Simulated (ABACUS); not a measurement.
# CuI: band-structure run (part 1 of 2)

The run: band-structure run of CuI (2 atoms in the cell). Method and program: Kohn-Sham DFT of a periodic cell, PW91, SG15 ONCV 1.2 PBE, no spin polarisation (ABACUS 3.10.1).

The structure derives from an entry of the Crystallography Open Database. It belongs to a series of runs on one base structure; here: bands on the converged density.

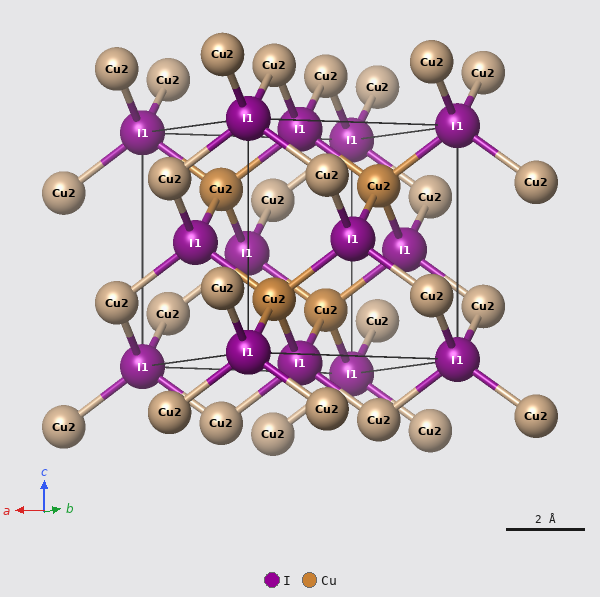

Fig. 1: The input geometry (ball-and-stick view of the cell 4 times as large as that of the calculation, set on its symmetry axes, seen at an oblique angle; neighbours outside the cell are drawn fainter; atoms are numbered from 1 in the order of the input). Near neighbours in the crystal (not all of them lie inside the picture): I has 4 Cu at 2.63 Å; Cu has 4 I at 2.63 Å.

### The input
```
INPUT_PARAMETERS
suffix              CuI
calculation         nscf
basis_type          pw
pseudo_dir          ./
symmetry            -1
dft_functional      GGA_X_PW91+GGA_C_PW91
ecutwfc             92.0
pseudo_rcut         10
nspin               1
nbands              28
ks_solver           dav
smearing_method     fd
smearing_sigma      0.00367493
scf_thr             1e-08
scf_nmax            100
mixing_type         broyden
mixing_beta         0.7
init_chg            file
pw_diag_thr         1e-07
out_band            1
kpar                4
```

### File STRU
```
ATOMIC_SPECIES
I 126.9045 I_ONCV_PBE-1.2.upf
Cu 63.5460 Cu_ONCV_PBE-1.2.upf

LATTICE_CONSTANT
1.8897261246

LATTICE_VECTORS
0.0000000000 3.0315000000 3.0315000000
3.0315000000 0.0000000000 3.0315000000
3.0315000000 3.0315000000 0.0000000000

ATOMIC_POSITIONS
Direct

I
0.0
1
0.0000000000 0.0000000000 0.0000000000 1 1 1

Cu
0.0
1
0.7500000000 0.7500000000 0.7500000000 1 1 1
```

### File KPT
```
K_POINTS
12
Line
0.00000000 0.00000000 0.00000000 10 // G
0.50000000 0.00000000 0.50000000 10 // X
0.50000000 0.25000000 0.75000000 10 // W
0.37500000 0.37500000 0.75000000 10 // K
0.00000000 0.00000000 0.00000000 10 // G
0.50000000 0.50000000 0.50000000 10 // L
0.62500000 0.25000000 0.62500000 10 // U
0.50000000 0.25000000 0.75000000 10 // W
0.50000000 0.50000000 0.50000000 10 // L
0.37500000 0.37500000 0.75000000 1 // K
0.62500000 0.25000000 0.62500000 10 // U
0.50000000 0.00000000 0.50000000 1 // X
```

Machine: 4 threads of Intel Xeon @ 2.90GHz (Ice Lake), 16 GiB of memory available, shared host.

Command:
```bash
OMP_NUM_THREADS=1 mpirun -np 4 abacus > log
```

### Log
```
ABACUS v3.10.1

               Atomic-orbital Based Ab-initio Computation at UStc

 ------------------------------------------------------------------------------------

 READING GENERAL INFORMATION
                           global_out_dir = OUT.CuI/
                           global_in_card = INPUT
                               pseudo_dir = ./
                              orbital_dir =
                                    DSIZE = 4
                                    GSIZE = 1

 READING UNITCELL INFORMATION
                                    ntype = 2
                  lattice constant (Bohr) = 1.88973
              lattice constant (Angstrom) = 1

 READING ATOM TYPE 1
                               atom label = I
                      L=0, number of zeta = 1
                      L=1, number of zeta = 1
                      L=2, number of zeta = 1
             number of atom for this type = 1

 READING ATOM TYPE 2
                               atom label = Cu
                      L=0, number of zeta = 1
                      L=1, number of zeta = 1
                      L=2, number of zeta = 1
             number of atom for this type = 1

                        TOTAL ATOM NUMBER = 2
DIRECT COORDINATES
    atom                   x                   y                   z     mag                  vx                  vy                  vz
taud_I1            0.0000000000        0.0000000000        0.0000000000  0.0000        0.0000000000        0.0000000000        0.0000000000
taud_Cu1            0.7500000000        0.7500000000        0.7500000000  0.0000        0.0000000000        0.0000000000        0.0000000000

                          Volume (Bohr^3) = 376.01
                             Volume (A^3) = 55.7189

 Lattice vectors: (Cartesian coordinate: in unit of a_0)
                   +0             +3.0315             +3.0315
              +3.0315                  +0             +3.0315
              +3.0315             +3.0315                  +0
 Reciprocal vectors: (Cartesian coordinate: in unit of 2 pi/a_0)
            -0.164935           +0.164935           +0.164935
            +0.164935           -0.164935           +0.164935
            +0.164935           +0.164935           -0.164935
 The esolver type has been set to : ksdft_pw

                PAO radial cut off (Bohr) = 10

 Read in pseudopotential file is I_ONCV_PBE-1.2.upf
                     pseudopotential type = NC
          exchange-correlation functional = PBE
                 nonlocal core correction = 0
                        valence electrons = 17
                                     lmax = 2
                           number of zeta = 0
                     number of projectors = 6
                           L of projector = 0
                           L of projector = 0
                           L of projector = 1
                           L of projector = 1
                           L of projector = 2
                           L of projector = 2
 XC functional updated to : GGA_X_PW91+GGA_C_PW91
          exchange-correlation functional = GGA_X_PW91+GGA_C_PW91
                PAO radial cut off (Bohr) = 10

 Read in pseudopotential file is Cu_ONCV_PBE-1.2.upf
                     pseudopotential type = NC
          exchange-correlation functional = PBE
                 nonlocal core correction = 0
                        valence electrons = 19
                                     lmax = 2
                           number of zeta = 0
                     number of projectors = 6
                           L of projector = 0
                           L of projector = 0
                           L of projector = 1
                           L of projector = 1
                           L of projector = 2
                           L of projector = 2
 XC functional updated to : GGA_X_PW91+GGA_C_PW91
          exchange-correlation functional = GGA_X_PW91+GGA_C_PW91
     initial pseudo atomic orbital number = 0

 SETUP THE ELECTRONS NUMBER
             electron number of element I = 17
       total electron number of element I = 17
            electron number of element Cu = 19
      total electron number of element Cu = 19
            AUTOSET number of electrons:  = 36
                           occupied bands = 18
                                   NBANDS = 28
                                   NLOCAL = 18

%%%%%%%%%%%%%%%%%%%%%%%%%%%%%%%%%%%%%%%%%%%%%%%%%%%%%%%%%%%%%%%%%%%%%%%%%%%%%%%%%%%%%%%%%%%%%%%%%%%%%%%%%%
 Warning: the number of valence electrons in pseudopotential > 7 for I: [Kr] 4d10 5s2 5p5
 Warning: the number of valence electrons in pseudopotential > 11 for Cu: [Ar] 3d10 4s1
 Pseudopotentials with additional electrons can yield (more) accurate outcomes, but may be less efficient.
 If you're confident that your chosen pseudopotential is appropriate, you can safely ignore this warning.
%%%%%%%%%%%%%%%%%%%%%%%%%%%%%%%%%%%%%%%%%%%%%%%%%%%%%%%%%%%%%%%%%%%%%%%%%%%%%%%%%%%%%%%%%%%%%%%%%%%%%%%%%%

 SETUP THE PLANE WAVE BASIS
 energy cutoff for charge/potential (unit:Ry) = 368
            fft grid for charge/potential = [ 50, 50, 50 ]
                        fft grid division = [ 1, 1, 1 ]
        big fft grid for charge/potential = [ 50, 50, 50 ]
                                     nbxx = 125000
                                     nrxx = 125000

 SETUP PLANE WAVES FOR CHARGE/POTENTIAL
                    number of plane waves = 44735
                         number of sticks = 1663

 PARALLEL PW FOR CHARGE/POTENTIAL
     PROC   COLUMNS(POT)             PW
        1           1663          44735
 --------------- sum -------------------
        1           1663          44735
                            number of |g| = 410
                                  max |g| = 33.1883
                                  min |g| = 0

----------- Double Check Mixing Parameters Begin ------------
mixing_type: broyden
mixing_beta: 0.7
mixing_gg0: 1
mixing_gg0_min: 0.1
mixing_ndim: 8
----------- Double Check Mixing Parameters End ------------

 SETUP K-POINTS
                                    nspin = 1
                                   nkstot = 102
K-POINTS DIRECT COORDINATES
 KPOINTS    DIRECT_X    DIRECT_Y    DIRECT_Z  WEIGHT
       1  0.00000000  0.00000000  0.00000000  1.0000
       2  0.05000000  0.00000000  0.05000000  1.0000
       3  0.10000000  0.00000000  0.10000000  1.0000
       4  0.15000000  0.00000000  0.15000000  1.0000
       5  0.20000000  0.00000000  0.20000000  1.0000
       6  0.25000000  0.00000000  0.25000000  1.0000
       7  0.30000000  0.00000000  0.30000000  1.0000
       8  0.35000000  0.00000000  0.35000000  1.0000
       9  0.40000000  0.00000000  0.40000000  1.0000
      10  0.45000000  0.00000000  0.45000000  1.0000
      11  0.50000000  0.00000000  0.50000000  1.0000
      12  0.50000000  0.02500000  0.52500000  1.0000
      13  0.50000000  0.05000000  0.55000000  1.0000
      14  0.50000000  0.07500000  0.57500000  1.0000
      15  0.50000000  0.10000000  0.60000000  1.0000
      16  0.50000000  0.12500000  0.62500000  1.0000
      17  0.50000000  0.15000000  0.65000000  1.0000
      18  0.50000000  0.17500000  0.67500000  1.0000
      19  0.50000000  0.20000000  0.70000000  1.0000
      20  0.50000000  0.22500000  0.72500000  1.0000
      21  0.50000000  0.25000000  0.75000000  1.0000
      22  0.48750000  0.26250000  0.75000000  1.0000
      23  0.47500000  0.27500000  0.75000000  1.0000
      24  0.46250000  0.28750000  0.75000000  1.0000
      25  0.45000000  0.30000000  0.75000000  1.0000
      26  0.43750000  0.31250000  0.75000000  1.0000
      27  0.42500000  0.32500000  0.75000000  1.0000
      28  0.41250000  0.33750000  0.75000000  1.0000
      29  0.40000000  0.35000000  0.75000000  1.0000
      30  0.38750000  0.36250000  0.75000000  1.0000
[... 72 further k points ...]

           k-point number in this process = 26
       minimum distributed K point number = 25

[... K-POINTS CARTESIAN COORDINATES: 26 rows ...]

[... K-POINTS DIRECT COORDINATES: 26 rows ...]

 SETUP PLANE WAVES FOR WAVE FUNCTIONS
     energy cutoff for wavefunc (unit:Ry) = 92
              fft grid for wave functions = [ 50, 50, 50 ]
                    number of plane waves = 6735
                         number of sticks = 475

 PARALLEL PW FOR WAVE FUNCTIONS
     PROC   COLUMNS(POT)             PW
        1            475           6735
 --------------- sum -------------------
        1            475           6735

 SETUP NONLOCAL PSEUDOPOTENTIALS IN PLANE WAVE BASIS
 I non-local projectors:
 projector 1 L=0
 projector 2 L=0
 projector 3 L=1
 projector 4 L=1
 projector 5 L=2
 projector 6 L=2
 Cu non-local projectors:
 projector 1 L=0
 projector 2 L=0
 projector 3 L=1
 projector 4 L=1
 projector 5 L=2
 projector 6 L=2
      TOTAL NUMBER OF NONLOCAL PROJECTORS = 36

 Init Non-Local PseudoPotential table :
 Init Non-Local-Pseudopotential done.

                                     npwx = 5661

 -------------------------------------------
 NONSELF-CONSISTENT
 -------------------------------------------
                                 init_chg = file
 try to read charge from file
 Read in the charge density: OUT.CuI//CuI-CHARGE-DENSITY.restart

 PW ALGORITHM --------------- ION=   1  ELEC=   1--------------------------------

 k(1/102) Iter steps (avg)=13 threshold=1e-07

 k(2/102) Iter steps (avg)=13 threshold=1e-07
```
